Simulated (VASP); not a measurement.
# TiI₃ seen along its three axes

TiI₃ in the hexagonal space group P6₃/mcm; a = 7.151 Å and c = 6.238 Å. Cell and atoms were relaxed with PBEsol in VASP.

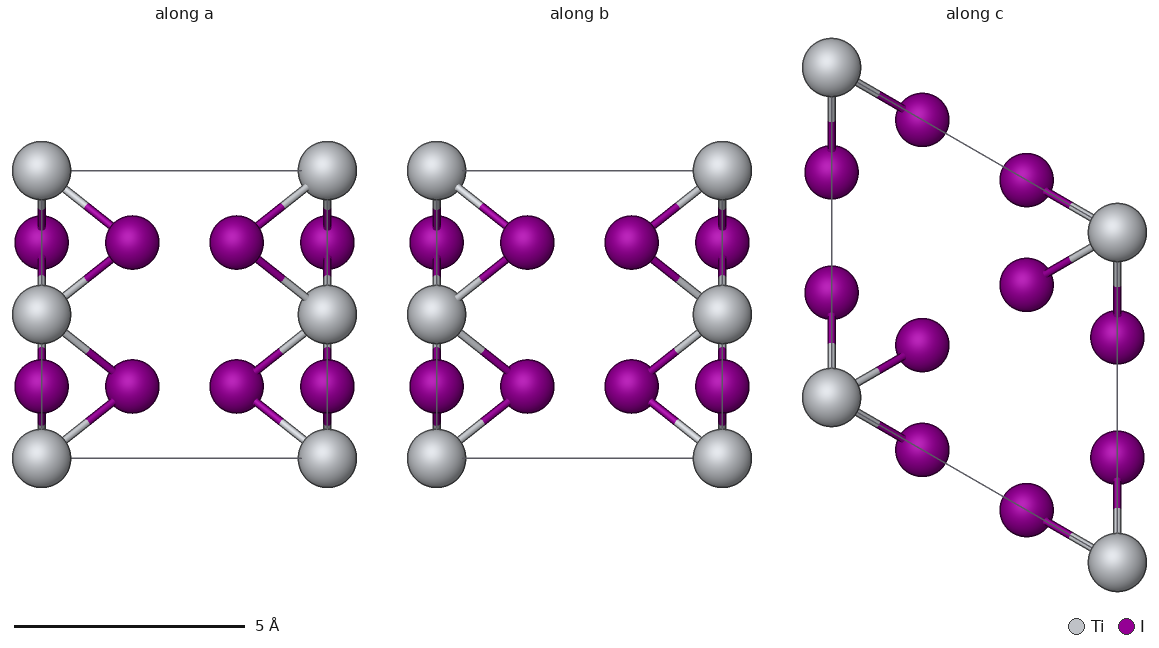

Down c the outline of the cell is a rhombus with angles of 60° and 120°, 7.15 Å on a side. The other two views show the cell's height c = 6.24 Å.

Atoms that lie behind one another merge in such a view: the 22 balls drawn show at 14 places down a, 14 places down b and 14 places down c.

Measured cost: 31 s on 8 MPI ranks of AMD EPYC 7R43 (Zen 3), shared host (VASP, cell relaxation, PBEsol, TiI3, 8 atoms, k-mesh 3×3×3, cutoff 350 eV).
